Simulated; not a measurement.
# Single-point calculation, with input and output: C$_{2}$H$_{8}$OSSi

- system: C$_{2}$H$_{8}$OSSi
- method: RKS B97/6-31++G**

The geometry comes from this level: PBE0-D4/def2-TZVP.

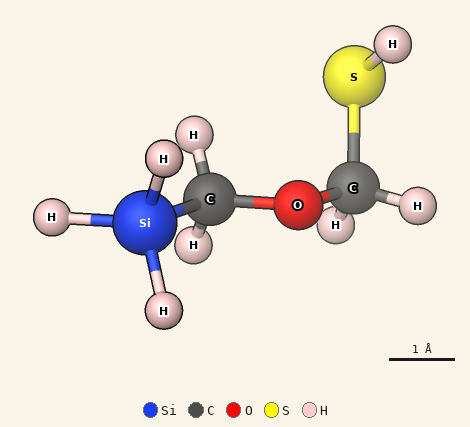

The structure as given in the input (ball-and-stick view, seen at a tilt).

**The input**
```yaml
crystal:
  periodic: [false, false, false]
  atoms:
    - {symbol: Si, position_ang: [-1.709889, 0.865483, 1.140026]}
    - {symbol: C, position_ang: [-0.474795, 0.458120, -0.226166]}
    - {symbol: O, position_ang: [0.153141, -0.772399, 0.079144]}
    - {symbol: C, position_ang: [1.105523, -1.172638, -0.851101]}
    - {symbol: S, position_ang: [2.615588, -0.158760, -0.908365]}
    - {symbol: H, position_ang: [-2.370225, 2.152507, 0.792617]}
    - {symbol: H, position_ang: [-1.009173, 1.007092, 2.441493]}
    - {symbol: H, position_ang: [-2.739941, -0.199437, 1.245614]}
    - {symbol: H, position_ang: [-0.990121, 0.397118, -1.197339]}
    - {symbol: H, position_ang: [0.270639, 1.261140, -0.308160]}
    - {symbol: H, position_ang: [1.373695, -2.199768, -0.609027]}
    - {symbol: H, position_ang: [0.710665, -1.134434, -1.874560]}
    - {symbol: H, position_ang: [3.085295, -0.538724, 0.290524]}
basis:
  gaussian: {orbitals: "6-31++G**"}
hamiltonian: {xc: {name: B97}}
accuracy: high
scf: {lower_state_search: full}
```

Hardware: 4 threads of Arm Neoverse V2, 23 GiB of memory available, shared host.

Run as:
```bash
dft run in.yaml --threads 4 --pin off --events-out ev --progress --plain --max-ram 10444MiB
```

**The program's output**
```
Functional definition: B97
  name "B97"
  cite "Becke, J. Chem. Phys. 107, 8554 (1997) doi:10.1063/1.475007"
  parameter cx = 0.1943
  parameter cx0 = 0.8094
  parameter cx1 = 0.5073
  parameter cx2 = 0.7481
  parameter css0 = 0.1737
  parameter css1 = 2.3487
  parameter css2 = -2.4868
  parameter cos0 = 0.9454
  parameter cos1 = 0.7471
  parameter cos2 = -4.5961
  exchange = spin_sum(e_x_unif_s*poly(b97_u_x, cx0, cx1, cx2)) + cx*exact_x
  correlation = spin_sum(e_c_pw_same_spin*poly(b97_u_same, css0, css1, css2))
      + integral(e_c_pw_opposite_spin*poly(b97_u_opposite, cos0, cos1, cos2))
3279 factors; integrals over basis functions are off by at most 4.0e-9 eV
mean field evaluation 1: about -22952.0017 eV, gradient 5.4e1 eV
mean field evaluation 2: about -22952.1776 eV, gradient 5.4e1 eV
mean field evaluation 4: about -22958.8702 eV, gradient 1.5e1 eV
mean field evaluation 8: about -22959.2947 eV, gradient 1.2e0 eV
mean field evaluation 16: about -22959.2985 eV, gradient 2.1e-4 eV
mean field -22959.29847592 eV, -843.7386566185 hartree, gradient 4.3e-8 eV, S^2 0.000000; 0 other end points of the search recorded, 0 dependent functions left out
reference -22959.29848080 eV, -843.7386567980 hartree; 29, 29 occupied and 122, 122 virtual orbitals, 3279 factors
Total energy: -22959.29848080 eV, -843.7386567980 hartree
```

**Summary**

- outcome: converged
- total energy: −22959.2985 eV
- SCF solution under orbital rotations: stable
- wall time: 19 s (CPU time 71 s)
- peak memory: 1.1 GiB
